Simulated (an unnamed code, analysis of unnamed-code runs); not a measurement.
# Charge state −1 of Na_i (6-fold void) in Na2WO4 (Fd-3m)

One charge state (−1) of a self-interstitial in Na2WO4 (Fd-3m), run in a cell of 56 host atoms with 1 Na put in.

Calculated with the unnamed code; plane-wave PAW DFT, PBEsol; relaxation and single points of a defect supercell at fixed charge in a uniform background.

## 1. The structure

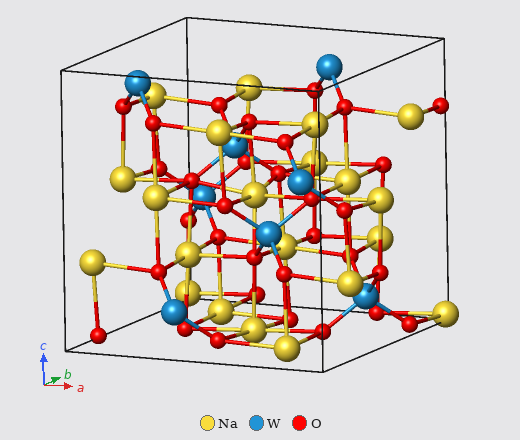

The cell as given, slightly off an axis (sodium yellow, tungsten blue, oxygen red). Some periodic images of atoms are drawn too.

The cell holds 57 atoms: 17 Na, 8 W and 32 O. Cell: a = 9.109 Å, b = 9.109 Å, c = 9.109 Å, α = 90.0°, β = 90.0°, γ = 90.0°. It derives from Na2WO4 (space group Fd-3m). Nearest the centre at fractional (0.625, 0.398, 0.352): Na57 at 0.00 Å, O31 at 1.99 Å, O52 at 1.99 Å, W19 at 1.99 Å, W24 at 1.99 Å, O39 at 2.20 Å, O53 at 2.20 Å, O35 at 2.39 Å. The cell carries charge −1.

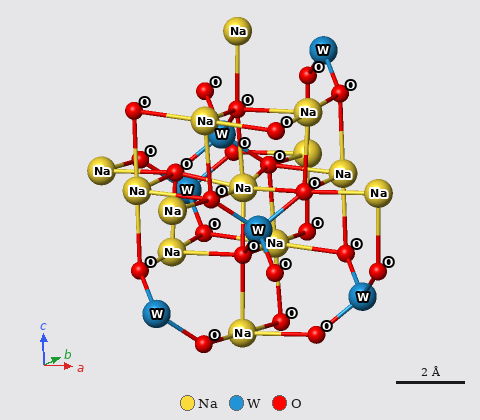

The atoms within 5 Å of the centre.

Screening for the image-charge correction: ε∞ = 2.86, ε0 = 6.10, from a response run on this crystal (DFPT, PBEsol) at that run's own cell.

The cell's shortest repeat is 9.1 Å.

## 2. Geometry, PBEsol

Random displacements of about 0.05 Å break the site symmetry at the start, so that the relaxation can reach a distorted minimum if there is one. Forces are taken at the zone centre alone. The cell holds 1 electron more than the neutral one, with a uniform background that keeps it neutral on the whole.

qm1.relax_smeared/input.yaml

```yaml
crystal:
  lattice:
    - [9.10882359, 0.0, 0.0]
    - [0.0, 9.10882359, 0.0]
    - [0.0, 0.0, 9.10882359]
  atoms:
    - { symbol: Na, position: [0.125, 0.375, 0.375] }
    - { symbol: Na, position: [0.125, 0.875, 0.875] }
    - { symbol: Na, position: [0.625, 0.375, 0.875] }
    - { symbol: Na, position: [0.625, 0.875, 0.375] }
    - { symbol: Na, position: [0.375, 0.125, 0.375] }
    - { symbol: Na, position: [0.375, 0.625, 0.875] }
    - { symbol: Na, position: [0.875, 0.125, 0.875] }
    - { symbol: Na, position: [0.875, 0.625, 0.375] }
    - { symbol: Na, position: [0.375, 0.375, 0.125] }
    - { symbol: Na, position: [0.375, 0.875, 0.625] }
    - { symbol: Na, position: [0.875, 0.375, 0.625] }
    - { symbol: Na, position: [0.875, 0.875, 0.125] }
    - { symbol: Na, position: [0.125, 0.125, 0.125] }
    - { symbol: Na, position: [0.125, 0.625, 0.625] }
    - { symbol: Na, position: [0.625, 0.125, 0.625] }
    - { symbol: Na, position: [0.625, 0.625, 0.125] }
    - { symbol: W, position: [0.25, 0.25, 0.75] }
    - { symbol: W, position: [0.25, 0.75, 0.25] }
    - { symbol: W, position: [0.75, 0.25, 0.25] }
    - { symbol: W, position: [0.75, 0.75, 0.75] }
    - { symbol: W, position: [0.0, 0.0, 0.5] }
    - { symbol: W, position: [0.0, 0.5, 0.0] }
    - { symbol: W, position: [0.5, 0.0, 0.0] }
    - { symbol: W, position: [0.5, 0.5, 0.5] }
    - { symbol: O, position: [0.36327612, 0.13672388, 0.63672388] }
    - { symbol: O, position: [0.36327612, 0.63672388, 0.13672388] }
    - { symbol: O, position: [0.86327612, 0.13672388, 0.13672388] }
    - { symbol: O, position: [0.86327612, 0.63672388, 0.63672388] }
    - { symbol: O, position: [0.13672388, 0.36327612, 0.63672388] }
    - { symbol: O, position: [0.13672388, 0.86327612, 0.13672388] }
    - { symbol: O, position: [0.63672388, 0.36327612, 0.13672388] }
    - { symbol: O, position: [0.63672388, 0.86327612, 0.63672388] }
    - { symbol: O, position: [0.13672388, 0.13672388, 0.86327612] }
    - { symbol: O, position: [0.13672388, 0.63672388, 0.36327612] }
    - { symbol: O, position: [0.63672388, 0.13672388, 0.36327612] }
    - { symbol: O, position: [0.63672388, 0.63672388, 0.86327612] }
    - { symbol: O, position: [0.36327612, 0.36327612, 0.86327612] }
    - { symbol: O, position: [0.36327612, 0.86327612, 0.36327612] }
    - { symbol: O, position: [0.86327612, 0.36327612, 0.36327612] }
    - { symbol: O, position: [0.86327612, 0.86327612, 0.86327612] }
    - { symbol: O, position: [0.38672388, 0.11327612, 0.11327612] }
    - { symbol: O, position: [0.38672388, 0.61327612, 0.61327612] }
    - { symbol: O, position: [0.88672388, 0.11327612, 0.61327612] }
    - { symbol: O, position: [0.88672388, 0.61327612, 0.11327612] }
    - { symbol: O, position: [0.11327612, 0.38672388, 0.11327612] }
    - { symbol: O, position: [0.11327612, 0.88672388, 0.61327612] }
    - { symbol: O, position: [0.61327612, 0.38672388, 0.61327612] }
    - { symbol: O, position: [0.61327612, 0.88672388, 0.11327612] }
    - { symbol: O, position: [0.11327612, 0.11327612, 0.38672388] }
    - { symbol: O, position: [0.11327612, 0.61327612, 0.88672388] }
    - { symbol: O, position: [0.61327612, 0.11327612, 0.88672388] }
    - { symbol: O, position: [0.61327612, 0.61327612, 0.38672388] }
    - { symbol: O, position: [0.38672388, 0.38672388, 0.38672388] }
    - { symbol: O, position: [0.38672388, 0.88672388, 0.88672388] }
    - { symbol: O, position: [0.88672388, 0.38672388, 0.88672388] }
    - { symbol: O, position: [0.88672388, 0.88672388, 0.38672388] }
  supercell: [1, 1, 1]
  defects:
    - { interstitial: { symbol: Na, position: [0.625, 0.398085, 0.351915] } }
total_charge: -1
basis:
  ecutwfc: 420
  xc_grid: 2
hamiltonian:
  xc: pbesol
  pseudopotentials: { kind: paw, paw: { folder: soft_1 }, xc_functional: pbe }
kpoints:
  mp_grid: { grid: [1, 1, 1] }
scf:
  occupations: { method: fermi_dirac, width: 0.01 }
  max_iter: 80
output:
  forces: true
  charged_corrections: { epsilon: 2.86, static_epsilon: 6.1 }
relax:
  f_tol: 0.01
  max_steps: 80
  random_displacement: { amplitude: 0.05, seed: 3670 }
checkpoint:
  write: "../qm1.relax_smeared.run"
  compress: false
  write_wavefunctions: true
  write_every: 100000
```

Run with:

```bash
dft run input.yaml --threads 4 --pin off --max-ram 7536MiB --backend cpu --events-out ev --progress --plain --runs-dir out
```

Numbers of over 12 decimals in the logs are rounded to 6 here.

What it wrote:

```text
[... repeated set-up lines and file paths are left out, and long positions are rounded to six places ...]
Engine: dft, aarch64-unknown-linux-gnu
Pseudopotentials: kind: paw
Pseudopotential: Na, paw, valence charge 9, recommended cutoff 420 eV (normal), soft_1/Na.paw
Pseudopotential: W, paw, valence charge 14, recommended cutoff 420 eV (normal), soft_1/W.paw
Pseudopotential: O, paw, valence charge 6, recommended cutoff 420 eV (normal), soft_1/O.paw
Functional definition: PBEsol
  exchange = pbesol_x
  correlation = pbesol_c
Crystal: 57 atoms, lattice volume = 755.765 Å³
Basis set: ecut = 420 eV, 14771 PW (Γ), exchange–correlation on 128×128×128 points (8 copies of the dense FFT grid, shifted against one another)
Bands: 286, of which v1, the nominal top of the filled ones, is band 229 counted from 1 (228 counted from 0)
Symmetry: 1 space group operations
k-points: 1
Non-local potential: Na, projectors of the file, l = 0: 3, l = 1: 2, l = 2: 1
Non-local potential: W, projectors of the file, l = 0: 3, l = 1: 2, l = 2: 2, l = 3: 1
Non-local potential: O, projectors of the file, l = 0: 2, l = 1: 2, l = 2: 1
PAW form: soft (Blöchl's): semilocal exchange-correlation on the pseudo side does not see the compensation charge
PAW frozen core: Na, regenerated for the run's functional, and the local potential with it (the file was generated under x = pbe(κ = 0.804, μ = 0.219515), c = pbe(β = 0.066725))
PAW frozen core: W, regenerated for the run's functional, and the local potential with it (the file was generated under x = pbe(κ = 0.804, μ = 0.219515), c = pbe(β = 0.066725))
PAW frozen core: O, regenerated for the run's functional, and the local potential with it (the file was generated under x = pbe(κ = 0.804, μ = 0.219515), c = pbe(β = 0.066725))
PAW one-centre angular grid: Na, 110 points (default); XC on 64 Gauss nodes
PAW one-centre angular grid: W, 590 points (default); XC on 64 Gauss nodes
PAW one-centre angular grid: O, 110 points (default); XC on 64 Gauss nodes
Initial density: superposition of atomic densities (chi_scale 0.1, normalization cell, long waves kept (reshape's long-wave potential 0.39 eV rms))
Initial wavefunctions: pseudopotential atomic-orbital guess
Functional: x = pbesol(κ = 0.804, μ = 0.123457), c = pbesol(β = 0.046)
SCF iter   1: F=—  HF=-125158.353543 eV  |F-HF|=—  |Δ(HF+E_count)|=         —  Δρ=1.01e-1  dr2=1.35e2  ethr=3.10e-3  ⟨swp⟩=6.0  Hψ=1067  notcnv=0
preconditioner: auto → Resta (q_TF=auto, 2.510 Å⁻¹)  ε∞=3.9  [insulator: Δε(μ)=0.502 eV  Ē_g=12.435 eV  σ=0.010 eV  W_gap=1.00  n_scr=202 (ndim 8)  ℏωp=21.3 eV  f_vac=0.000  D(μ)=0.00/eV (n_scr^D=0)  ε∞_Penn≈3.9]
SCF iter   2: F=—  HF=-125128.184150 eV  |F-HF|=—  |Δ(HF+E_count)|=    3.02e1  Δρ=4.48e-2  dr2=3.38e1  ethr=3.10e-3  ⟨swp⟩=3.0  Hψ=562  notcnv=0  defer=51
SCF iter   3: F=—  HF=-125119.510616 eV  |F-HF|=—  |Δ(HF+E_count)|=    8.67e0  Δρ=2.65e-2  dr2=1.15e1  ethr=3.10e-3  ⟨swp⟩=4.0  Hψ=768  notcnv=0  defer=45
SCF iter   4: F=—  HF=-125119.324343 eV  |F-HF|=—  |Δ(HF+E_count)|=   1.86e-1  Δρ=1.25e-2  dr2=1.43e0  ethr=2.50e-3  ⟨swp⟩=6.0  Hψ=592  notcnv=0  defer=46
SCF iter   5: F=—  HF=-125119.167660 eV  |F-HF|=—  |Δ(HF+E_count)|=   1.57e-1  Δρ=1.87e-2  dr2=6.04e0  ethr=3.13e-4  ⟨swp⟩=4.0  Hψ=362  notcnv=0  defer=46  recentre
SCF iter   6: F=—  HF=-125119.103706 eV  |F-HF|=—  |Δ(HF+E_count)|=   6.40e-2  Δρ=7.84e-3  dr2=6.88e-1  ethr=3.13e-4  ⟨swp⟩=2.0  Hψ=243  notcnv=0  defer=46
SCF iter   7: F=—  HF=-125118.992106 eV  |F-HF|=—  |Δ(HF+E_count)|=   1.12e-1  Δρ=4.07e-3  dr2=2.68e-1  ethr=1.50e-4  ⟨swp⟩=5.0  Hψ=689  notcnv=0  defer=45
SCF iter   8: F=—  HF=-125118.953667 eV  |F-HF|=—  |Δ(HF+E_count)|=   3.84e-2  Δρ=3.91e-3  dr2=3.00e-1  ethr=5.84e-5  ⟨swp⟩=3.0  Hψ=358  notcnv=0  defer=45
SCF iter   9: F=—  HF=-125118.936298 eV  |F-HF|=—  |Δ(HF+E_count)|=   1.74e-2  Δρ=3.35e-3  dr2=2.07e-1  ethr=5.84e-5  ⟨swp⟩=3.0  Hψ=249  notcnv=0  defer=45
SCF iter  10: F=—  HF=-125118.995435 eV  |F-HF|=—  |Δ(HF+E_count)|=   5.91e-2  Δρ=1.98e-2  dr2=6.88e0  ethr=4.53e-5  ⟨swp⟩=3.0  Hψ=361  notcnv=0  defer=45  recentre
SCF iter  11: F=—  HF=-125118.941089 eV  |F-HF|=—  |Δ(HF+E_count)|=   5.43e-2  Δρ=2.37e-3  dr2=9.81e-2  ethr=4.53e-5  ⟨swp⟩=3.0  Hψ=342  notcnv=0  defer=45
SCF iter  12: F=—  HF=-125118.940482 eV  |F-HF|=—  |Δ(HF+E_count)|=   6.07e-4  Δρ=2.35e-3  dr2=9.59e-2  ethr=2.14e-5  ⟨swp⟩=1.0  Hψ=241  notcnv=0  defer=45
SCF iter  13: F=—  HF=-125118.933071 eV  |F-HF|=—  |Δ(HF+E_count)|=   7.41e-3  Δρ=2.00e-3  dr2=6.97e-2  ethr=2.09e-5  ⟨swp⟩=2.0  Hψ=246  notcnv=0  defer=45
SCF iter  14: F=—  HF=-125118.927271 eV  |F-HF|=—  |Δ(HF+E_count)|=   5.80e-3  Δρ=1.40e-3  dr2=3.45e-2  ethr=1.52e-5  ⟨swp⟩=2.0  Hψ=246  notcnv=0  defer=45
SCF iter  15: F=—  HF=-125118.931321 eV  |F-HF|=—  |Δ(HF+E_count)|=   4.05e-3  Δρ=5.16e-3  dr2=4.75e-1  ethr=7.54e-6  ⟨swp⟩=3.0  Hψ=358  notcnv=0  defer=45  recentre
SCF iter  16: F=—  HF=-125118.926120 eV  |F-HF|=—  |Δ(HF+E_count)|=   5.20e-3  Δρ=1.69e-3  dr2=5.09e-2  ethr=7.54e-6  ⟨swp⟩=1.0  Hψ=241  notcnv=0  defer=45
SCF iter  17: F=—  HF=-125118.925377 eV  |F-HF|=—  |Δ(HF+E_count)|=   7.44e-4  Δρ=6.27e-4  dr2=6.88e-3  ethr=7.54e-6  ⟨swp⟩=2.0  Hψ=242  notcnv=0  defer=45
SCF iter  18: F=—  HF=-125118.925151 eV  |F-HF|=—  |Δ(HF+E_count)|=   2.26e-4  Δρ=2.89e-4  dr2=1.54e-3  ethr=1.50e-6  ⟨swp⟩=2.0  Hψ=242  notcnv=0  defer=45
SCF iter  19: F=—  HF=-125118.933498 eV  |F-HF|=—  |Δ(HF+E_count)|=   8.35e-3  Δρ=9.29e-4  dr2=1.57e-2  ethr=3.36e-7  ⟨swp⟩=3.0  Hψ=465  notcnv=0  defer=45
SCF iter  20: F=—  HF=-125118.933431 eV  |F-HF|=—  |Δ(HF+E_count)|=   6.70e-5  Δρ=8.24e-4  dr2=1.23e-2  ethr=3.36e-7  ⟨swp⟩=1.0  Hψ=241  notcnv=0  defer=45
SCF iter  21: F=—  HF=-125118.933175 eV  |F-HF|=—  |Δ(HF+E_count)|=   2.56e-4  Δρ=2.40e-4  dr2=1.04e-3  ethr=3.36e-7  ⟨swp⟩=2.0  Hψ=242  notcnv=0  defer=45
SCF iter  22: F=—  HF=-125118.933153 eV  |F-HF|=—  |Δ(HF+E_count)|=   2.24e-5  Δρ=1.01e-4  dr2=1.84e-4  ethr=2.27e-7  ⟨swp⟩=1.0  Hψ=241  notcnv=0  defer=45
SCF iter  23: F=-125118.933146 eV  HF=-125118.933148 eV  |F-HF|=1.70e-6  |Δ(HF+E_count)|=   4.96e-6  Δρ=1.04e-5  dr2=1.88e-6  ethr=5.46e-10  ⟨swp⟩=4.0  Hψ=860  notcnv=0
SCF 1 converged in 23 iterations: F = -125118.933146 eV  dr2 = 1.88e-6
  greatest PAW one-centre occupation: 1.015 electrons in one spin orbital (limit 2), on the Na atom at site 56 (counted from 0), in its partial waves of l = 1
relax step   1: F+E_penalty+E_count = -125118.93314630 eV  Δ(F+E_penalty+E_count) = +0.000e0 eV  max|allowed force component| = 1.116e1 eV/Å  Δτ_max = 0.0000 Å  (23 SCF iters, dr2 threshold 2.50e-6 eV, accepted)
[...]
relax step  15: F+E_penalty+E_count = -125125.04481807 eV  Δ(F+E_penalty+E_count) = -6.512e-2 eV  max|allowed force component| = 1.970e-1 eV/Å  Δτ_max = 0.1949 Å  (8 SCF iters, dr2 threshold 1.78e-5 eV, accepted)
relax step  16: F+E_penalty+E_count = -125125.12388595 eV  Δ(F+E_penalty+E_count) = -7.907e-2 eV  max|allowed force component| = 1.496e-1 eV/Å  Δτ_max = 0.1918 Å  (8 SCF iters, dr2 threshold 1.32e-5 eV, accepted)
relax step  17: F+E_penalty+E_count = -125125.21219462 eV  Δ(F+E_penalty+E_count) = -8.831e-2 eV  max|allowed force component| = 1.874e-1 eV/Å  Δτ_max = 0.1905 Å  (8 SCF iters, dr2 threshold 1.29e-5 eV, accepted)
relax step  18: F+E_penalty+E_count = -125125.29648505 eV  Δ(F+E_penalty+E_count) = -8.429e-2 eV  max|allowed force component| = 1.958e-1 eV/Å  Δτ_max = 0.1952 Å  (8 SCF iters, dr2 threshold 2.03e-5 eV, accepted)
relax step  19: F+E_penalty+E_count = -125125.38763954 eV  Δ(F+E_penalty+E_count) = -9.115e-2 eV  max|allowed force component| = 2.444e-1 eV/Å  Δτ_max = 0.2000 Å  (7 SCF iters, dr2 threshold 3.83e-5 eV, accepted)
relax step  20: F+E_penalty+E_count = -125125.45016465 eV  Δ(F+E_penalty+E_count) = -6.253e-2 eV  max|allowed force component| = 2.145e-1 eV/Å  Δτ_max = 0.1906 Å  (7 SCF iters, dr2 threshold 5.97e-5 eV, accepted)
relax step  21: F+E_penalty+E_count = -125125.47174387 eV  Δ(F+E_penalty+E_count) = -2.158e-2 eV  max|allowed force component| = 3.266e-1 eV/Å  Δτ_max = 0.0913 Å  (7 SCF iters, dr2 threshold 3.54e-5 eV, accepted)
relax step  22: F+E_penalty+E_count = -125125.49736903 eV  Δ(F+E_penalty+E_count) = -2.563e-2 eV  max|allowed force component| = 8.374e-2 eV/Å  Δτ_max = 0.1056 Å  (6 SCF iters, dr2 threshold 8.21e-5 eV, accepted)
relax step  23: F+E_penalty+E_count = -125125.50357607 eV  Δ(F+E_penalty+E_count) = -6.207e-3 eV  max|allowed force component| = 5.514e-2 eV/Å  Δτ_max = 0.0400 Å  (8 SCF iters, dr2 threshold 4.61e-7 eV, accepted)
relax step  24: F+E_penalty+E_count = -125125.50543744 eV  Δ(F+E_penalty+E_count) = -1.861e-3 eV  max|allowed force component| = 2.125e-2 eV/Å  Δτ_max = 0.0181 Å  (7 SCF iters, dr2 threshold 2.00e-7 eV, accepted)
SCF iter   1: F=—  HF=-125125.507111 eV  |F-HF|=—  |Δ(HF+E_count)|=         —  Δρ=7.91e-4  dr2=4.06e-3  ethr=5.38e-6  ⟨swp⟩=5.0  Hψ=641  notcnv=0  defer=47
SCF iter   2: F=—  HF=-125125.506233 eV  |F-HF|=—  |Δ(HF+E_count)|=   8.78e-4  Δρ=4.47e-4  dr2=9.19e-4  ethr=8.87e-7  ⟨swp⟩=2.0  Hψ=334  notcnv=0  defer=47
SCF iter   3: F=—  HF=-125125.506012 eV  |F-HF|=—  |Δ(HF+E_count)|=   2.22e-4  Δρ=2.51e-4  dr2=4.85e-4  ethr=2.01e-7  ⟨swp⟩=2.0  Hψ=419  notcnv=0  defer=47
SCF iter   4: F=—  HF=-125125.505912 eV  |F-HF|=—  |Δ(HF+E_count)|=   9.91e-5  Δρ=3.74e-5  dr2=1.24e-5  ethr=1.06e-7  ⟨swp⟩=2.0  Hψ=419  notcnv=0  defer=47
SCF iter   5: F=—  HF=-125125.505996 eV  |F-HF|=—  |Δ(HF+E_count)|=   8.40e-5  Δρ=2.50e-5  dr2=3.33e-6  ethr=2.70e-9  ⟨swp⟩=2.0  Hψ=458  notcnv=0  defer=47
SCF iter   6: F=—  HF=-125125.505997 eV  |F-HF|=—  |Δ(HF+E_count)|=   9.44e-7  Δρ=1.21e-5  dr2=8.22e-7  ethr=7.27e-10  ⟨swp⟩=2.0  Hψ=366  notcnv=0  defer=47
SCF iter   7: F=—  HF=-125125.505998 eV  |F-HF|=—  |Δ(HF+E_count)|=   5.04e-7  Δρ=4.08e-6  dr2=1.27e-7  ethr=1.80e-10  ⟨swp⟩=2.0  Hψ=359  notcnv=0  defer=47
SCF iter   8: F=-125125.505998 eV  HF=-125125.505998 eV  |F-HF|=2.97e-9  |Δ(HF+E_count)|=   3.84e-9  Δρ=1.44e-6  dr2=1.42e-8  ethr=2.18e-11  ⟨swp⟩=3.0  Hψ=740  notcnv=0
SCF 25 converged in 8 iterations: F = -125125.505998 eV  dr2 = 1.42e-8
relax step  25: F+E_penalty+E_count = -125125.50599787 eV  Δ(F+E_penalty+E_count) = -5.604e-4 eV  max|allowed force component| = 8.983e-3 eV/Å  Δτ_max = 0.0139 Å  (8 SCF iters, accepted)
NSCF: frozen V_eff on 1 k-points
the band table was solved once a step of the walk had ended and its energy, with any forces and stress, was formed, with the checks that follow a solve (1058 applications of the Hamiltonian). They found nothing against the state; [...]
SCF converged after 8 iterations
Free energy (F): -125125.505998 eV
Harris-Foulkes:  -125125.505998 eV  (|F-HF|=2.97e-9)
Internal energy: -125125.505997 eV  (E = F + TS)
E sigma→0 (E₀):  -125125.505997 eV
Entropy (-TS):   -0.000001 eV (-0.000 meV/atom)
Fermi energy:    9.254482 eV
--- Per-component energies (eV) ---
  E_band       = -5938.083439
  E_kinetic    = 10663.329740
  E_local      = -43151.468282  (includes V_loc(G=0)·N_el)
  E_nonlocal   = 6255.115127
  E_hartree    = 15096.195554
  E_xc         = -5004.862620
  E_vxc        = -5544.801141  (∫ρ·V_xc dr)
  E_paw        = -77446.328402  (= ΣΔE_a)
  E_vpaw       = -4352.673968  (= ΣTr[D̂ρ^β])
  E_aug_tail   = 0.026273  (compensation charges beyond the density's cutoff)
  E_ewald      = -31541.347256
  E_core_change = 3.833870  (= ΣΔE_core)
  E_smearing   = -0.000001  (= −TS)
  E_closure    = -0.000000  (closes the sum)
  E_deformation_potential = -14.437401  (in the stress; not in F)
  Σ components = -125125.505998   (vs F -125125.505998, Δ=0.00e0)
--- Forces (eV/Å), atoms counted from 1 ---
  atom   1  Na     0.00055998    -0.00015644     0.00029121
  atom   2  Na     0.00055987    -0.00115567    -0.00015633
  [... 13 atoms left out ...]
  atom  16  Na     0.00066211    -0.00179093     0.00110719
  [... 2 atoms left out ...]
  atom  19  W      0.00305947     0.00561521    -0.00165753
  [... 4 atoms left out ...]
  atom  24  W      0.00212385     0.00605270    -0.00297506
  [... 6 atoms left out ...]
  atom  31  O     -0.00230630     0.00161719     0.00057430
  [... 3 atoms left out ...]
  atom  35  O     -0.00451902     0.00096495     0.00463314
  [... 3 atoms left out ...]
  atom  39  O      0.00007236    -0.00429566    -0.00144381
  [... 7 atoms left out ...]
  atom  47  O      0.00300936    -0.00162585     0.00158679
  [... 4 atoms left out ...]
  atom  52  O     -0.00492843     0.00144880     0.00008011
  atom  53  O     -0.00188877    -0.00623326    -0.00220250
  [... 3 atoms left out ...]
  atom  57  Na    -0.00445877    -0.00393511     0.00042805
  max |Σ_I F_I| component: 4.54e-5 eV/Å
--- Charged-cell corrections in eV (Makov–Payne, q = -1.000 e, ε = 6.100) ---
  F (periodic)     = -125125.505998  (uncorrected; the corrections below are reported, never added to it)
  E_corr1          = +0.367650  (monopole, q²α_M/2εL)
  F Makov-Payne    = -125125.138348  (F + E_corr1; no measured alignment; for a localised charge, not one spread in a band: unchecked)
  no potential alignment in this run, which stands beside a crystal: run the host's input off dft write-host-input, and read the two finished runs by dft place-levels (neither reads a slab, a wire or a sheet, whose cell leaves a vacuum)
--- Band table (eV) ---
  k-point 0: bands = ["-68.3995", "-68.3984", "-68.3980", "-68.3962", [... 278 left out ...] "14.4169", "14.4214", "14.4669", "14.6085"]
--- Relaxed structure (25 steps of the walk, 25 accepted, 0 SCFs on fresh bases) ---
  F+E_penalty+E_count = -125125.50599787 eV   max|allowed force component| = 8.983e-3 eV/Å
  atoms:
    - { symbol: Na, position: [0.115018, 0.377202, 0.380380] }
    - { symbol: Na, position: [0.121258, 0.872312, 0.874023] }
    [... 13 atoms left out ...]
    - { symbol: Na, position: [0.627929, 0.625561, 0.107410] }
    [... 2 atoms left out ...]
    - { symbol: W, position: [0.744223, 0.216435, 0.245077] }
    [... 4 atoms left out ...]
    - { symbol: W, position: [0.465761, 0.495023, 0.503335] }
    [... 6 atoms left out ...]
    - { symbol: O, position: [0.645688, 0.360905, 0.154141] }
    [... 3 atoms left out ...]
    - { symbol: O, position: [0.618465, 0.114597, 0.354460] }
    [... 3 atoms left out ...]
    - { symbol: O, position: [0.866138, 0.307387, 0.369394] }
    [... 7 atoms left out ...]
    - { symbol: O, position: [0.609809, 0.396136, 0.594475] }
    [... 4 atoms left out ...]
    - { symbol: O, position: [0.556730, 0.617024, 0.379164] }
    - { symbol: O, position: [0.363928, 0.369524, 0.393645] }
    [... 3 atoms left out ...]
    - { symbol: Na, position: [0.772549, 0.523340, 0.373241] }
```

Elapsed: 2.1 min, on 4 threads of Arm Neoverse V1, shared host; peak memory 1.1 GiB.

[end of part 1 of 3]

[Logs are printed without paths, hosts, clocks, repeated set-up lines and the standing remarks that a program may print on its own settings, such as how far it seeks lower states.]

[Hosts, paths, dates, database ids (printed as entryN), source tags and the programs' standing remarks are cut or masked in the printed files.]

[A defect's name tells the site on which it was built; relaxed atoms can leave that site.]

[For some hosts the program warned that the k-mesh of the response run may be too coarse for force constants and the static dielectric constant; such warnings are not shown here.]
